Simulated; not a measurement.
## A series of single points on Ru

System: Ru (2 atoms in the cell).
Method: DFT LDA, scalar-relativistic, plane waves, PAW, PAW set soft_1, no spin polarisation.

The 7 runs differ only in the geometry, by an even scaling of the cell at fixed fractional positions. The structure derives from an entry of the Crystallography Open Database.

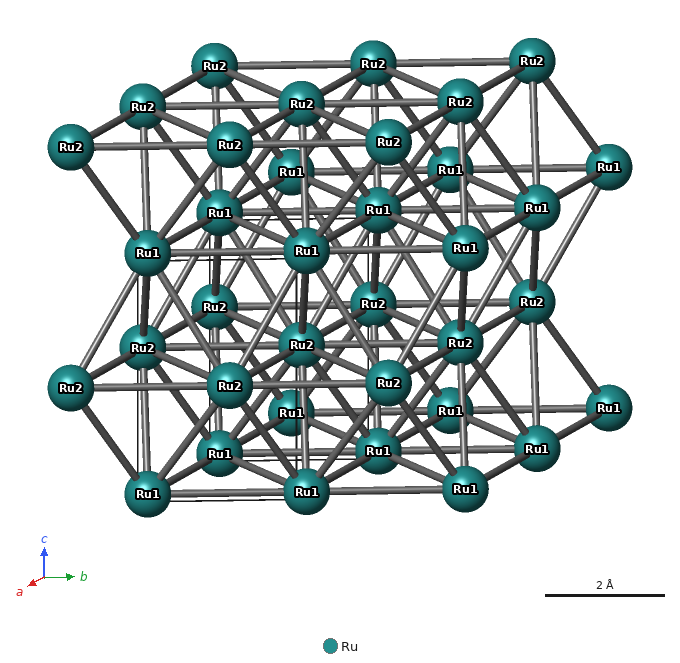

Figure 1. The structure of run 4 (ball-and-stick view of the cell of the calculation, repeated 3 × 3 × 2, seen slightly off an axis; atoms are numbered from 1 in the order of the input).

## Input of run 4
```yaml
crystal:
  lattice:
    - [2.6740588022, 0.0, 0.0]
    - [-1.3370294011, 2.315802854, 0.0]
    - [0.0, 0.0, 4.2267610256]
  atoms:
    - { symbol: Ru, position: [0.3333333333, 0.6666666667, 0.25] }
    - { symbol: Ru, position: [0.6666666667, 0.3333333333, 0.75] }
basis:
  ecutwfc: 420
kpoints:
  mp_grid: { grid: [21, 21, 12] }
hamiltonian:
  xc: lda
  pseudopotentials: { kind: paw, paw: { folder: soft_1 } }
scf:
  occupations: { method: gaussian, width: 0.15 }
  lower_state_search: "off"
output:
  forces: true
  stress: true
  eigenvalues: true
```

Command:
```bash
dft run input.yaml --threads 2 --pin off --max-ram 4096MiB --backend cpu --events-out ev --progress --plain --runs-dir out
```

Lattice vectors (Å) and fractional positions of run 4:
```
   2.674059    0.000000    0.000000
  -1.337029    2.315803    0.000000
   0.000000    0.000000    4.226761
Ru  0.333333  0.666667  0.250000
Ru  0.666667  0.333333  0.750000
```

Run 5 differs from it as follows:
```diff
-    - [2.6740588022, 0.0, 0.0]
-    - [-1.3370294011, 2.315802854, 0.0]
-    - [0.0, 0.0, 4.2267610256]
+    - [2.7092612513, 0.0, 0.0]
+    - [-1.3546306256, 2.3462890691, 0.0]
+    - [0.0, 0.0, 4.2824039081]
```

## Results, with one run withheld

| run | volume per atom (Å³) | free energy per atom, from the lowest run given (meV) | pressure (GPa) |
| --- | --- | --- | --- |
| 1 | 11.517 | 276.64 | 63.59 |
| 2 | 12.040 | 113.35 | 37.45 |
| 3 | 12.564 | 26.24 | 16.62 |
| 4 | 13.087 | 0.00 | 0.09 |
| 5 | 13.611 | ? | ? |
| 6 | 14.134 | 82.15 | −23.40 |
| 7 | 14.658 | 172.60 | −31.58 |

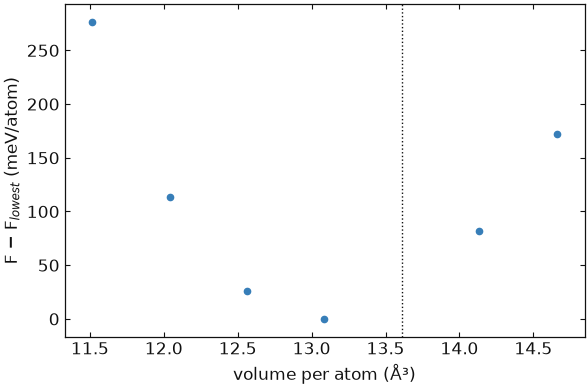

Figure 2. Free energy per atom of the runs given; the dotted line marks run 5.

What should run 5 give?

A cubic polynomial in V^(−2/3) (the Birch–Murnaghan form), fitted to the 6 runs given, misses them by at most 0.08 meV per atom. With x = V^(−2/3) − 0.18160 Å⁻², it reads F = 2.6101 + 3266.8 x + 1.049e+06 x² + 2.2072e+06 x³ (meV per atom). At run 5 it gives 21.99 meV per atom, and the run itself gives 22.00. The slope of the fit gives a pressure −dF/dV of −13.01 GPa there, and the run prints −13.04 GPa. The fit has its minimum at 13.091 Å³ per atom, where V d²F/dV² gives 366 GPa. Cell shape and fractional positions are held, so this is the stiffness under even scaling; the relaxed bulk modulus wasn't computed.

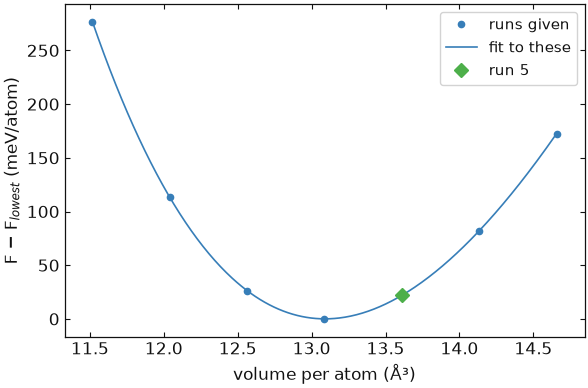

Figure 3. The fit and the withheld run.

## Output, shortened to warnings, some set-up lines, iterations and results (run 5)
```
Warning: [file] the record states the generating functional pbe (its physics header spells it `PBE`), which answers neither for hamiltonian.xc's functional nor for the lda family's — results may be inconsistent (PPs are generated against a specific XC)
Basis set: ecut = 420 eV, 537 PW (Γ)
Symmetry: 24 space group operations
k-points: 336 of 5292
Initial density: superposition of atomic densities (chi_scale 0.1, normalization cell)
[...]
SCF iter   1: F=—  HF=-11518.179075 eV  |F-HF|=—  |Δ(HF+E_count)|=         —  Δρ=1.31e-1  dr2=4.49e0  ethr=3.10e-3  ⟨swp⟩=4.8  Hψ=26069  notcnv=0
SCF iter   2: F=—  HF=-11517.050231 eV  |F-HF|=—  |Δ(HF+E_count)|=    1.13e0  Δρ=6.95e-2  dr2=1.24e0  ethr=3.10e-3  ⟨swp⟩=2.2  Hψ=13312  notcnv=0  defer=49
SCF iter   3: F=—  HF=-11516.626477 eV  |F-HF|=—  |Δ(HF+E_count)|=   4.24e-1  Δρ=3.62e-3  dr2=1.45e-3  ethr=3.10e-3  ⟨swp⟩=2.0  Hψ=10596  notcnv=0  defer=49
SCF iter   4: F=—  HF=-11516.627858 eV  |F-HF|=—  |Δ(HF+E_count)|=   1.38e-3  Δρ=3.65e-4  dr2=9.20e-6  ethr=4.52e-6  ⟨swp⟩=2.3  Hψ=14404  notcnv=0  defer=41
SCF iter   5: F=—  HF=-11516.627876 eV  |F-HF|=—  |Δ(HF+E_count)|=   1.85e-5  Δρ=1.47e-4  dr2=3.89e-6  ethr=2.88e-8  ⟨swp⟩=2.0  Hψ=12100  notcnv=0  defer=41
SCF iter   6: F=-11516.627875 eV  HF=-11516.627875 eV  |F-HF|=6.87e-8  |Δ(HF+E_count)|=   1.40e-6  Δρ=2.54e-5  dr2=8.95e-8  ethr=3.13e-10  ⟨swp⟩=3.8  Hψ=30417  notcnv=0
SCF 1 converged in 6 iterations: F = -11516.627875 eV  dr2 = 8.95e-8
SCF converged after 6 iterations
Free energy (F): -11516.627875 eV
Harris-Foulkes:  -11516.627875 eV  (|F-HF|=6.87e-8)
Internal energy: -11516.608337 eV  (E = F + TS)
E sigma→0 (E₀):  -11516.618106 eV
Entropy (-TS):   -0.019538 eV (-9.769 meV/atom)
Fermi energy:    22.949697 eV
--- Per-component energies (eV) ---
  E_band       = -123.029185
  E_kinetic    = 920.101398
  E_local      = -2554.759408  (includes V_loc(G=0)·N_el)
  E_nonlocal   = 835.718612
  E_hartree    = 841.529421
  E_xc         = -338.452981
  E_vxc        = -429.515408  (∫ρ·V_xc dr)
  E_paw        = -6763.457155  (= ΣΔE_a)
  E_vpaw       = -577.627228  (= ΣTr[D̂ρ^β])
  E_aug_tail   = 0.001079  (compensation charges beyond the density's cutoff)
  E_ewald      = -4458.432672
  E_core_change = 1.143369  (= ΣΔE_core)
  E_smearing   = -0.019538  (= −TS)
  E_closure    = 0.000000  (closes the sum)
  Σ components = -11516.627875   (vs F -11516.627875, Δ=0.00e0)
--- Forces (eV/Å), atoms counted from 1 ---
  atom   1  Ru    -0.00000000    -0.00000000    -0.00000000
  atom   2  Ru    -0.00000000     0.00000000     0.00000000
  max |Σ_I F_I| component: 1.39e-17 eV/Å
--- Stress (GPa, compression-positive) ---
      -12.543088       0.000000       0.000000
        0.000000     -12.543088      -0.000000
        0.000000       0.000000     -14.033309
  P = ⅓ Tr σ = -13.0398 GPa (-130.398 kbar)
```

Warnings of the run: the PAW datasets were made with another functional.

Time and hardware: 7 timed runs behind this (LDA single point; inputs of 2 atoms) needed 6.5 to 9 s of wall time each (median 7.2 s), on 2 threads of Arm Neoverse N1. The hosts were shared with other jobs. The program was a development build.
